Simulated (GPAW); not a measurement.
# Dielectric function and optical constants of SnO (Romarchite)

Aim: the dielectric function of SnO (Romarchite), and the optical constants that follow from it.

Main program and level: GPAW 26.7.0; DFT, LDA, plane-wave PAW (GPAW data sets), scalar-relativistic, RPA, optical limit.

### Step 1. The structure

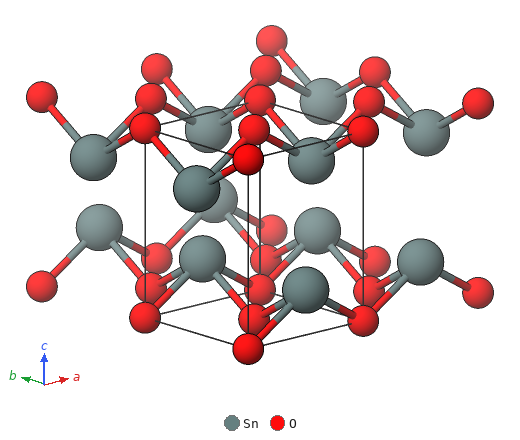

Start, viewed from a free direction; tin teal, oxygen red. 2×2×1 cells are drawn. Some periodic images of atoms are drawn too.

### Step 2. Ground state

The self-consistent density comes first; it also tells whether there is a gap, which decides the occupations and the need for a Drude term.

This step: DFT, LDA, plane-wave PAW (GPAW data sets), scalar-relativistic, ground state (GPAW 26.7.0).

gs.py

```python
from ase import Atoms
from ase.dft.bandgap import bandgap
from gpaw import GPAW, PW, FermiDirac

atoms = Atoms(['Sn', 'Sn', 'O', 'O'],
              cell=[[3.798600000000, 0.000000000000, 0.000000000000],
                    [0.000000000000, 3.798600000000, 0.000000000000],
                    [0.000000000000, 0.000000000000, 4.840800000000]],
              scaled_positions=[[0.000000000000, 0.500000000000, 0.763100000000],
                                [0.500000000000, 0.000000000000, 0.236900000000],
                                [0.500000000000, 0.500000000000, 0.000000000000],
                                [0.000000000000, 0.000000000000, 0.000000000000]],
              pbc=[True, True, True])
atoms.calc = GPAW(mode=PW(400), xc='LDA', kpts={'size': (6, 6, 5), 'gamma': True},
                  occupations=FermiDirac(0.05), maxiter=150, txt='gs.txt')
print('energy (eV)', atoms.get_potential_energy())
print('Fermi level (eV)', atoms.calc.get_fermi_level())
print('valence electrons', atoms.calc.get_number_of_electrons())
print('gap (eV)', bandgap(atoms.calc, output=None)[0])
print('direct gap (eV)', bandgap(atoms.calc, direct=True, output=None)[0])
atoms.calc.write('gs.gpw')
```

Run with:

```
$ OMP_NUM_THREADS=1 python gs.py
```

Numbers of over 12 decimals in the logs are rounded to 6 here.

Output:

```text
__  _  _
 | _ |_)|_||  |
 |__||  | ||/\| - 26.7.0

Versions:
  Python: 3.12.14
  ASE:    3.29.0
  Numpy:  2.5.5
  Scipy:  1.18.1
  Libxc:  7.0.0

Input parameters:
  mode=PW(ecut=400.0),
  kpts=MonkhorstPack(size=(6, 6, 5), gamma=True),
  maxiter=150,
  occupations=Occupations(name='fermi-dirac', width=0.05, fixmagmom=False),
  xc=XC(name='LDA')

Diagonalizing LCAO Hamiltonian
Converting LCAO to pw mode
   .--------.
  /|        |
 *Sn        |
 | |        |
 | |        |
 | |        |
 | .--------.
 |/  Sn    /
 O--------*

Atoms  # Å, Bohr magnetons
|   | symbol |        x |        y |        z |    initial magnetic moments |
| 0 |     Sn | 0.000000 | 1.899300 | 3.694014 | ( 0.0000,  0.0000,  0.0000) |
| 1 |     Sn | 1.899300 | 0.000000 | 1.146786 | ( 0.0000,  0.0000,  0.0000) |
| 2 |      O | 1.899300 | 1.899300 | 0.000000 | ( 0.0000,  0.0000,  0.0000) |
| 3 |      O | 0.000000 | 0.000000 | 0.000000 | ( 0.0000,  0.0000,  0.0000) |

Unit cell  # Å
| periodic |        x |        y |        z |  lengths |    angles |
|      yes | 3.798600 | 0.000000 | 0.000000 | 3.798600 | 90.000000 |
|      yes | 0.000000 | 3.798600 | 0.000000 | 3.798600 | 90.000000 |
|      yes | 0.000000 | 0.000000 | 4.840800 | 4.840800 | 90.000000 |

Number of symmetries: 8
Symmetry operations  # r_c * U_cc + t_c -> r_c
|   | kind |            matrix            |
| 0 |  E   |  1, 0, 0,  0, 1, 0,  0, 0, 1 |
| 1 |  σ   |  1, 0, 0,  0,-1, 0,  0, 0, 1 |
| 2 |  C2  |  0, 1, 0,  1, 0, 0,  0, 0,-1 |
| 3 |  S4  |  0, 1, 0, -1, 0, 0,  0, 0,-1 |
| 4 |  S4  |  0,-1, 0,  1, 0, 0,  0, 0,-1 |
| 5 |  C2  |  0,-1, 0, -1, 0, 0,  0, 0,-1 |
| 6 |  σ   | -1, 0, 0,  0, 1, 0,  0, 0, 1 |
| 7 |  C2  | -1, 0, 0,  0,-1, 0,  0, 0, 1 |

BZ-sampling:
  Number of BZ points: 180
  Number of IBZ points: 30

  Monkhorst-Pack size: [6, 6, 5]
  Monkhorst-Pack shift: [0.083333, 0.083333, 0.0]

K-points  # in reciprocal-cell coordinates
|     |                                coordinates |     weight |
|   0 | (  0.00000000,   0.00000000,   0.00000000) | 0.00555556 |
|   1 | (  0.00000000,   0.00000000,   0.20000000) | 0.01111111 |
|   2 | (  0.00000000,   0.00000000,   0.40000000) | 0.01111111 |
|   3 | (  0.16666667,   0.00000000,   0.00000000) | 0.02222222 |
|   4 | (  0.16666667,   0.00000000,   0.20000000) | 0.04444444 |
|   5 | (  0.16666667,   0.00000000,   0.40000000) | 0.04444444 |
|   6 | (  0.16666667,   0.16666667,   0.00000000) | 0.02222222 |
|   7 | (  0.16666667,   0.16666667,   0.20000000) | 0.04444444 |
|   8 | (  0.16666667,   0.16666667,   0.40000000) | 0.04444444 |
|   9 | (  0.33333333,   0.00000000,   0.00000000) | 0.02222222 |
| ... |                                            |            |
|  29 | (  0.50000000,   0.50000000,   0.40000000) | 0.01111111 |

Plane wave coefficients: 1292
Cutoff: 400.0 eV

Spin-components: 1 (collinear spins)
Bands:           26
Projectors:      22
Spin-degeneracy: 2
Datatype:        complex128

Parallelization:
  kpt:    1
  domain: 1
  band:   1

Density:
  Valence electrons: 40.0
  Components: 1
  Grid points: [18 18 24]
  Charge: 0.0  # |e|

Potential:
  Grid points: [18 18 24]

species:
  Sn:
    name:    Tin
    id:
    Z:       50.0
    valence: 14
    core:    36
    charge:  0.0  # [|e|]
    compensation charges:
      type: gauss
      rc: 0.38  # [Å]
      lmax: 2
    cutoffs:
      filter: 2.23  # [Å]
      core: 2.35  # [Å]
    projectors
    | kind |    occ | energy [eV] | rcut [Å] |
    |   5s |  2.000 |     -10.799 |    1.201 |
    |   5p |  2.000 |      -3.869 |    1.270 |
    |   4d | 10.000 |     -25.910 |    1.185 |
    |    s |        |      16.413 |    1.201 |
    |    p |        |      23.342 |    1.270 |
    |    d |        |       1.302 |    1.185 |

    Using partial waves for Sn as LCAO basis

  O:
    name:    Oxygen
    id:
    Z:       8.0
    valence: 6
    core:    2
    charge:  0.0  # [|e|]
    compensation charges:
      type: gauss
      rc: 0.21  # [Å]
      lmax: 2
    cutoffs:
      filter: 1.17  # [Å]
      core: 0.83  # [Å]
    projectors
    | kind |    occ | energy [eV] | rcut [Å] |
    |   2s |  2.000 |     -23.752 |    0.688 |
    |   2p |  4.000 |      -9.195 |    0.598 |
    |    s |        |       3.459 |    0.688 |
    |    p |        |      18.016 |    0.598 |
    |    d |        |       0.000 |    0.619 |

    Using partial waves for O as LCAO basis

Reference energy: -339786.989759  # eV

eigensolver:
  PPCG
  Converge bands: occupied
  niter=2

density mixing:
  MSR1-Mixer
  Pratt-step length: 0.05
  Maximum mixing coefficient: 0.75
  Old densities: 10
  SVD Regularization: 0.005
  Good broyden scale: 1.0
  Trust region scale: 1.0
  Backstep threshold: 4.0
  History deletion threshold: 6.0
  Fourier metric: weight=20.0, sigma=0.015

occupation numbers:
  Fermi-Dirac:
    width: 0.0500  # eV

poisson solver:
  ecut: 3200.0  # eV

xc functional:
  name: None

convergence criteria:
- Maximum [total energy] change in last 3 cyles: 0.0005 eV / valence electron
- Maximum integral of absolute [dens]ity change: 0.0001 electrons / valence electron
- Maximum integral of absolute [eigenst]ate change: 4e-08 eV^2 / valence electron
maximum number of iterations: 150

SCF iterations
|iter     |      energy | eigst |  dens |
|iter:   1||  -25.126342 | +0.07 |       |
|iter:   2||  -24.417276 | -1.48 | -1.06 |
|iter:   3||  -22.761141 | -0.86 | -1.11 |
|iter:   4||  -22.701940 | -2.70 | -1.55 |
|iter:   5||  -22.679707 | -3.04 | -1.82 |
|iter:   6||  -22.679643 | -4.35 | -2.81 |
|iter:   7||  -22.679662c| -5.72 | -3.28 |
|iter:   8||  -22.679665c| -6.89 | -3.94 |
|iter:   9||  -22.679664c| -7.53c| -4.80c|

Converged in 9 steps
SCF loop duration: 13.390 s (1.488 s/step)
Energy contributions relative to reference atoms: (reference = -339786.989759)

Energy contributions:
  Kinetic:          15.262765
  Coulomb:         -11.367911
  Zero:             -0.289478
  External:          0.000000
  Xc:              -26.284023
  Entropy:          -0.002036
  Spinorbit:         0.000000
  ----------------------------
  Free energy:     -22.680682
  Extrapolated:    -22.679664

dipole moment: (-23.615529, -23.615529, -27.400360)  # |e|*Ang

Fermi level: 6.533
Eigenvalues  # (at kpt = [0.000, 0.000, 0.000])
| band index |      eig [eV] | occ [0-2] |
|          0 |       -15.393 |     2.000 |
|        ... |               |           |
|         12 |        -1.314 |     2.000 |
|         13 |        -0.212 |     2.000 |
|         14 |         0.136 |     2.000 |
|         15 |         0.136 |     2.000 |
|         16 |         3.052 |     2.000 |
|         17 |         3.282 |     2.000 |
|         18 |         3.282 |     2.000 |
|         19 |         6.461 |     1.617 |
|         20 |         8.432 |     0.000 |
|         21 |        10.658 |     0.000 |
|         22 |        11.234 |     0.000 |
|         23 |        11.234 |     0.000 |
|         24 |        12.065 |     0.000 |
|         25 |        12.065 |     0.000 |

Gap: 0.098 eV
Transition (v -> c):
  (s=0, k=0, n=19, [0.00, 0.00, 0.00]) -> (s=0, k=27, n=20, [0.50, 0.50, 0.00])
Direct/indirect transitions are different
Direct gap: 1.932 eV
Transition at: (s=0, k=1, n=19, [0.00, 0.00, 0.20])

--- standard output ---
energy (eV) -22.679664
Fermi level (eV) 6.533336
valence electrons 40.0
gap (eV) 0.098193
direct gap (eV) 1.932208
```

Wall time 15 s (1 thread of Arm Neoverse V2, shared host); peak memory 0.15 GiB.

This step gave:

- energy: -22.68 eV
- Fermi energy: 6.533 eV
- electrons: 40

The gap, 0.10 eV, is so small that the occupations stay smeared, and the carriers that the smearing makes get a Drude term.

### Step 3. Bands for the response

The response needs many more empty bands than the density does.

This step: DFT, LDA, plane-wave PAW (GPAW data sets), scalar-relativistic, bands at fixed density (GPAW 26.7.0).

nscf.py

```python
from ase.dft.bandgap import bandgap
from gpaw import GPAW, FermiDirac

calc = GPAW('gs.gpw').fixed_density(kpts={'size': (10, 10, 8), 'gamma': True}, nbands=60, convergence={'bands': 54},
                                    occupations=FermiDirac(0.05), txt='nscf.txt')
print('gap (eV)', bandgap(calc, output=None)[0])
print('direct gap (eV)', bandgap(calc, direct=True, output=None)[0])
print('top band over the Fermi level (eV)', min(calc.get_eigenvalues(kpt=k)[53] for k in range(len(calc.get_ibz_k_points()))) - calc.get_fermi_level())
calc.write('full.gpw', mode='all')
```

Run with:

```
$ OMP_NUM_THREADS=1 python nscf.py
```

Output:

```text
Diagonalizing LCAO Hamiltonian
Converting LCAO to pw mode
convergence criteria:
- Maximum integral of absolute [eigenst]ate change: 4e-08 eV^2 / valence electron
maximum number of iterations: 150

SCF iterations
|iter     |      energy | eigst |  dens |
|iter:   1||             | +3.28 |       |
|iter:   2||             | +2.06 |       |
|iter:   3||             | +0.96 |       |
|iter:   4||             | -0.24 |       |
|iter:   5||             | -1.06 |       |
|iter:   6||             | -2.02 |       |
|iter:   7||             | -2.78 |       |
|iter:   8||             | -3.68 |       |
|iter:   9||             | -4.35 |       |
|iter:  10||             | -5.05 |       |
|iter:  11||             | -5.75 |       |
|iter:  12||             | -6.48 |       |
|iter:  13||             | -7.04 |       |
|iter:  14||             | -7.60c|       |
SCF steps: 14
  __  _  _
 | _ |_)|_||  |
 |__||  | ||/\| - 26.7.0

Versions:
  Python: 3.12.14
  ASE:    3.29.0
  Numpy:  2.5.5
  Scipy:  1.18.1
  Libxc:  7.0.0

Input parameters:
  mode=PW(ecut=400.0),
  convergence={'bands': 54},
  gpts=array([18, 18, 24]),
  kpts=MonkhorstPack(size=(10, 10, 8), gamma=True),
  maxiter=150,
  nbands=60,
  occupations=Occupations(name='fermi-dirac', width=0.05, fixmagmom=False),
  parallel={},
  xc=XC(name='LDA')

--- standard output ---
gap (eV) 0.064066
direct gap (eV) 1.872077
top band over the Fermi level (eV) 25.913913
```

It took 2.8 min on 1 thread; peak memory 0.3 GiB.

### Step 4. Dielectric function, RPA

Transitions between filled and empty bands, summed over the zone, give the optical response, so mesh, band count and broadening shape it.

The induced potential is part of this response.

This step: DFT, LDA, plane-wave PAW (GPAW data sets), scalar-relativistic, RPA, optical limit (GPAW 26.7.0).

df.py

```python
from gpaw.response.df import DielectricFunction

df = DielectricFunction('full.gpw', frequencies={'type': 'nonlinear', 'domega0': 0.03, 'omega2': 8},
                        ecut=30,
                        eta=0.15,
                        nbands=54,
                        rate=0.1,
                        txt='df.txt')
for direction in ['x', 'z']:
    df.get_dielectric_function(xc='RPA', direction=direction, filename=f'df_{direction}.csv')
```

Run with:

```
$ OMP_NUM_THREADS=1 python df.py
```

Output:

```text
Using integrator: PointIntegrator
NonLinearFrequencyDescriptor(from 0.000 to 54.352 eV, 476 points)
Nonperiodic BCs:  [False False False]
Using integrator: PointIntegrator
NonLinearFrequencyDescriptor(from 0.000 to 54.352 eV, 476 points)
Nonperiodic BCs:  [False False False]
Using integrator: PointIntegrator

Calculating chi0 body with:
    Ground state adapter containing:
    Number of spins: 1
    Number of kpoints: 800
    Number of irreducible kpoints: 105
    Number of completely occupied states: 19
    Number of partially occupied states: 22

    Linear response parametrization:
    q_c: [0.0, 0.0, 0.0]
    Number of frequency points: 476
    Planewave cutoff: 30.0
    Number of bands: 54
    Number of planewaves: 29
    Broadening (eta): 0.15

Integrating chi0 body.

Symmetries of q_c:
    Direct symmetries (Uq -> q): 8
    Indirect symmetries (TUq -> q): 8
In total 16 allowed symmetries.

105 groups of equivalent kpoints. 86.875% reduction.

Integral kind: spectral function

Calculating chi0 optical extensions with:
    Ground state adapter containing:
    Number of spins: 1
    Number of kpoints: 800
    Number of irreducible kpoints: 105
    Number of completely occupied states: 19
    Number of partially occupied states: 22

    Linear response parametrization:
    Number of frequency points: 476
    Planewave cutoff: 30.0
    Number of bands: 54
    Number of planewaves: 29
    Broadening (eta): 0.15
Integrating chi0 head and wings.

Symmetries of q_c:
    Direct symmetries (Uq -> q): 8
    Indirect symmetries (TUq -> q): 8
In total 16 allowed symmetries.

105 groups of equivalent kpoints. 86.875% reduction.

Integral kind: spectral function wings

Calculating drude chi0 with:
    Number of frequency points:476
    Plasma frequency decay rate: 0.1 eV

    Ground state adapter containing:
    Number of spins: 1
    Number of kpoints: 800
    Number of irreducible kpoints: 105
    Number of completely occupied states: 19
    Number of partially occupied states: 22

Symmetries of q_c:
    Direct symmetries (Uq -> q): 8
    Indirect symmetries (TUq -> q): 8
In total 16 allowed symmetries.

105 groups of equivalent kpoints. 86.875% reduction.

Integral kind: intraband
Plasma frequency:
[[0.28-0.j 0.  +0.j 0.  +0.j]
 [0.  +0.j 0.28-0.j 0.  +0.j]
 [0.  +0.j 0.  +0.j 0.49-0.j]]
```

Wall time 27 s (1 thread); peak memory 0.25 GiB.

The Im ε has structure finer than the step of the table below, so its rows give means over 1 eV, whole bins alone (the curve runs from 0.305 to 19.9 eV). Peaks (eV: height): E ∥ x 3.1: 10.9, 4.5: 9.76; E ∥ z 4.5: 12.5, 6.8: 5.85.

Sum at mesh points, not converged in k. Table of Im ε by photon energy; means over each step:

| photon energy (eV) | E ∥ x | E ∥ z |
| --- | --- | --- |
| 1 | 0.229 | 0.237 |
| 2 | 1.96 | 1.58 |
| 3 | 9.10 | 4.75 |
| 4 | 7.98 | 9.05 |
| 5 | 7.92 | 9.32 |
| 6 | 4.22 | 4.68 |
| 7 | 3.41 | 4.62 |
| 8 | 3.61 | 2.27 |
| 9 | 2.89 | 1.93 |
| 10 | 2.40 | 1.59 |
| 11 | 2.18 | 1.49 |
| 12 | 1.27 | 1.18 |
| 13 | 0.927 | 0.839 |
| 14 | 0.906 | 0.829 |
| 15 | 1.25 | 1.14 |
| 16 | 1.42 | 0.744 |
| 17 | 0.864 | 0.610 |
| 18 | 0.767 | 0.408 |
| 19 | 0.676 | 0.329 |

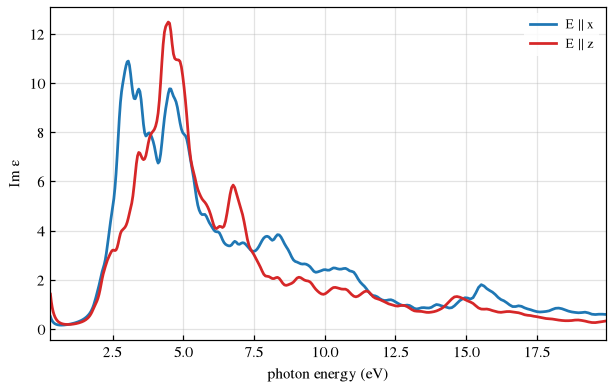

Im ε, plotted against photon energy.

Values under 1 per cm are given as 1; sum at mesh points, not converged in k. The absorption coefficient by photon energy:

| photon energy (eV) | E ∥ x (1/cm) | E ∥ z (1/cm) |
| --- | --- | --- |
| 1 | 3467 | 3505 |
| 2 | 50307 | 43233 |
| 3 | 4.9e5 | 2.1e5 |
| 4 | 6.1e5 | 5.4e5 |
| 5 | 1.0e6 | 1.2e6 |
| 6 | 9.1e5 | 1.0e6 |
| 7 | 8.6e5 | 1.3e6 |
| 8 | 1.0e6 | 1.0e6 |
| 9 | 1.1e6 | 9.4e5 |
| 10 | 1.1e6 | 8.6e5 |
| 11 | 1.4e6 | 9.6e5 |
| 12 | 1.1e6 | 9.8e5 |
| 13 | 9.1e5 | 8.3e5 |
| 14 | 8.1e5 | 6.0e5 |
| 15 | 9.4e5 | 1.1e6 |
| 16 | 1.4e6 | 8.6e5 |
| 17 | 1.1e6 | 8.0e5 |
| 18 | 9.2e5 | 5.6e5 |
| 19 | 9.2e5 | 4.7e5 |

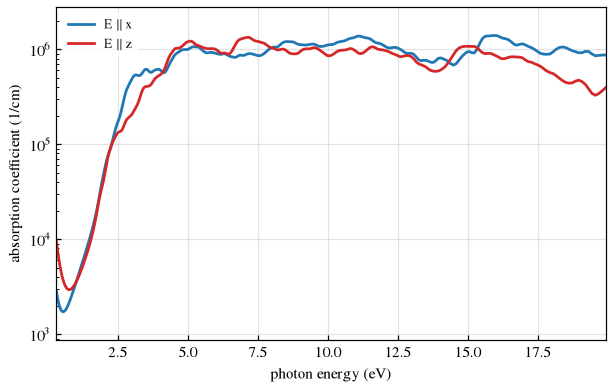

Absorption coefficient, plotted against photon energy.

The loss function −Im 1/ε at q → 0 has structure finer than the step of the table below, so its rows give means over 1 eV, whole bins alone (the curve runs from 0.305 to 19.9 eV). Peaks (eV: height): E ∥ x 13.2: 1.18, 17.5: 1.35, 19.4: 1.44; E ∥ z 13.2: 1.30, 17.6: 1.57.

Sum at mesh points, not converged in k. Loss function −Im 1/ε at q → 0 against energy loss; means over each step:

| energy loss (eV) | E ∥ x | E ∥ z |
| --- | --- | --- |
| 1 | 0.00309 | 0.00456 |
| 2 | 0.0136 | 0.0173 |
| 3 | 0.0556 | 0.0416 |
| 4 | 0.0978 | 0.0628 |
| 5 | 0.127 | 0.109 |
| 6 | 0.238 | 0.212 |
| 7 | 0.288 | 0.197 |
| 8 | 0.270 | 0.376 |
| 9 | 0.347 | 0.506 |
| 10 | 0.416 | 0.621 |
| 11 | 0.431 | 0.674 |
| 12 | 0.733 | 0.856 |
| 13 | 1.06 | 1.16 |
| 14 | 0.892 | 0.835 |
| 15 | 0.594 | 0.853 |
| 16 | 0.719 | 1.24 |
| 17 | 1.16 | 1.42 |
| 18 | 1.17 | 1.41 |
| 19 | 1.33 | 0.931 |

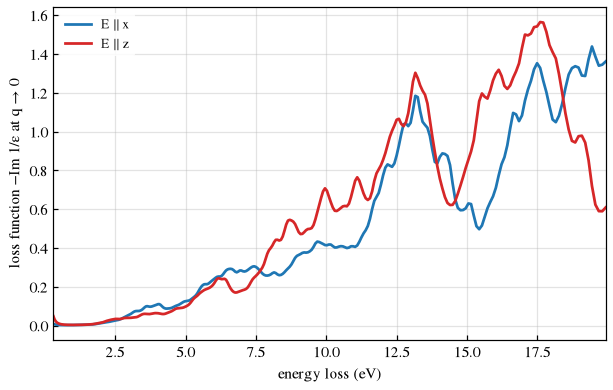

Loss function −Im 1/ε at q → 0, plotted against energy loss.

The Im ε, E ∥ x has structure finer than the step of the table below, so its rows give means over 2 eV, whole bins alone (the curve runs from 0.305 to 19.9 eV). Peaks (eV: height): without local fields 3.0: 13.7, 4.5: 10.0; with local fields 3.1: 10.9, 4.5: 9.76.

Sum at mesh points, not converged in k. The Im ε, E ∥ x by photon energy; means over each step:

| photon energy (eV) | without local fields | with local fields |
| --- | --- | --- |
| 2 | 4.18 | 3.12 |
| 4 | 9.67 | 8.73 |
| 6 | 4.53 | 4.68 |
| 8 | 3.84 | 3.43 |
| 10 | 2.60 | 2.46 |
| 12 | 1.28 | 1.37 |
| 14 | 0.977 | 0.944 |
| 16 | 1.29 | 1.29 |
| 18 | 0.729 | 0.758 |

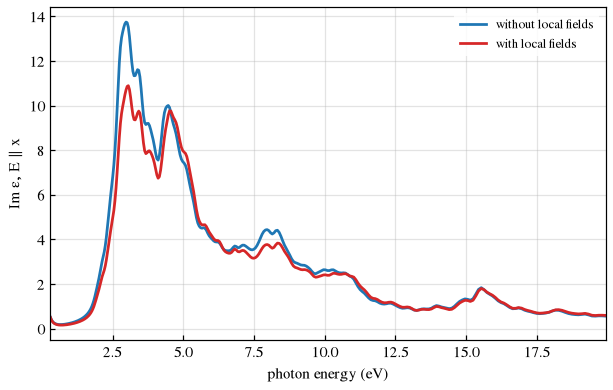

Im ε, E ∥ x against photon energy.

The reflectivity at normal incidence has structure finer than the step of the table below, so its rows give means over 1 eV, whole bins alone (the curve runs from 0.305 to 19.9 eV). Peaks (eV: height): E ∥ x 3.0: 37.8, 5.2: 39.6, 8.7: 28.4, 11.5: 31.2, 16.1: 19.5; E ∥ z 5.1: 45.6, 7.2: 42.9, 11.6: 21.4, 15.3: 15.8.

Sum at mesh points, not converged in k. Table of reflectivity at normal incidence by photon energy; means over each step:

| photon energy (eV) | E ∥ x (%) | E ∥ z (%) |
| --- | --- | --- |
| 1 | 24.0 | 21.0 |
| 2 | 29.5 | 25.7 |
| 3 | 36.2 | 29.3 |
| 4 | 32.1 | 34.8 |
| 5 | 38.4 | 42.6 |
| 6 | 30.0 | 32.4 |
| 7 | 22.7 | 37.3 |
| 8 | 23.5 | 33.8 |
| 9 | 26.2 | 23.3 |
| 10 | 22.2 | 20.4 |
| 11 | 27.7 | 18.7 |
| 12 | 25.5 | 19.6 |
| 13 | 16.3 | 13.8 |
| 14 | 8.34 | 6.25 |
| 15 | 7.93 | 13.2 |
| 16 | 17.8 | 11.7 |
| 17 | 15.9 | 10.5 |
| 18 | 10.7 | 7.35 |
| 19 | 11.1 | 3.89 |

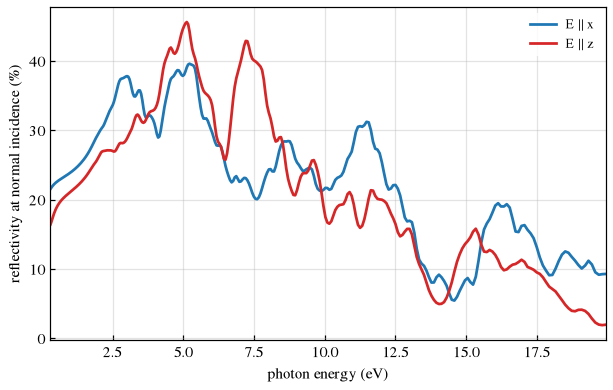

Reflectivity at normal incidence, plotted against photon energy.

At chosen wavelengths:

| wavelength (nm) | n x | k x | R (%) x | 1/α x | n z | k z | R (%) z | 1/α z |
| --- | --- | --- | --- | --- | --- | --- | --- | --- |
| 1550 | 2.87 | 0.029 | 23.3 | 4.3 µm | 2.64 | 0.037 | 20.4 | 3.4 µm |
| 1064 | 2.95 | 0.042 | 24.4 | 2.0 µm | 2.74 | 0.038 | 21.6 | 2.2 µm |
| 800 | 3.09 | 0.075 | 26.2 | 854 nm | 2.86 | 0.065 | 23.3 | 980 nm |
| 532 | 3.55 | 0.492 | 32.2 | 86 nm | 3.10 | 0.457 | 27.1 | 93 nm |
| 365 | 2.89 | 1.675 | 35.6 | 17 nm | 3.21 | 1.103 | 32.2 | 26 nm |
| 248 | 2.02 | 1.973 | 37.9 | 10 nm | 2.13 | 2.370 | 44.7 | 8.3 nm |
| 193 | 1.33 | 1.334 | 26.2 | 12 nm | 1.52 | 1.372 | 26.2 | 11 nm |

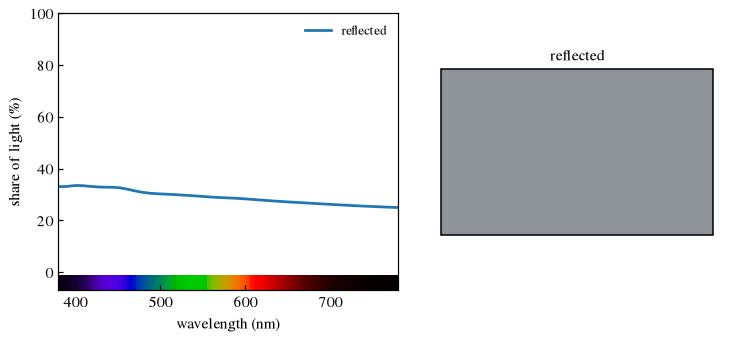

Light reflected across the visible range, with the colour that it makes of daylight (sRGB).

A polished face would reflect 29 % of daylight and look grey (CIE x = 0.302, y = 0.318 under D65).

### Step 5. Summary of results

**Reading.** At this level (LDA, RPA) SnO is a semimetal or has a tiny gap, with few carriers whose number hangs on mesh and smearing,. The mesh is too coarse to trust the carriers' weight, the reflectivity or the colour to better than tens of per cent. A polished face would reflect 29 % of daylight and look grey (CIE x = 0.302, y = 0.318 under D65). The carriers' damping of 0.1 eV is typed, not computed; it shapes the response at the lowest energies. Spin-orbit coupling is left out although heavy atoms are present. The gap is so small that the smearing puts carriers across it; at a true gap they would be absent, and excitons are missing too. In this version of GPAW the matrix elements of the optical limit are incomplete, which can lower ε − 1 by up to a tenth where first-row anions or d states rule, and shift it by more in d metals. GPAW's carrier term has the form −ωp²/(ω + i·rate)², which damps like twice the rate and fails at low energy, so the curves leave the lowest energies out. The sum runs over mesh points 0.17 Å⁻¹ apart with no interpolation, so peaks are partly noise of the mesh, and the Drude plasma energy, a sum over the Fermi surface, isn't converged.

[Machine, clock and banner lines and Python warnings are left out of the logs.]

[Logs are printed without paths, hosts, clocks, repeated set-up lines and the standing remarks that a program may print on its own settings, such as how far it seeks lower states.]

[Hosts, paths, dates, database ids (printed as entryN), source tags and the programs' standing remarks are cut or masked in the printed files.]
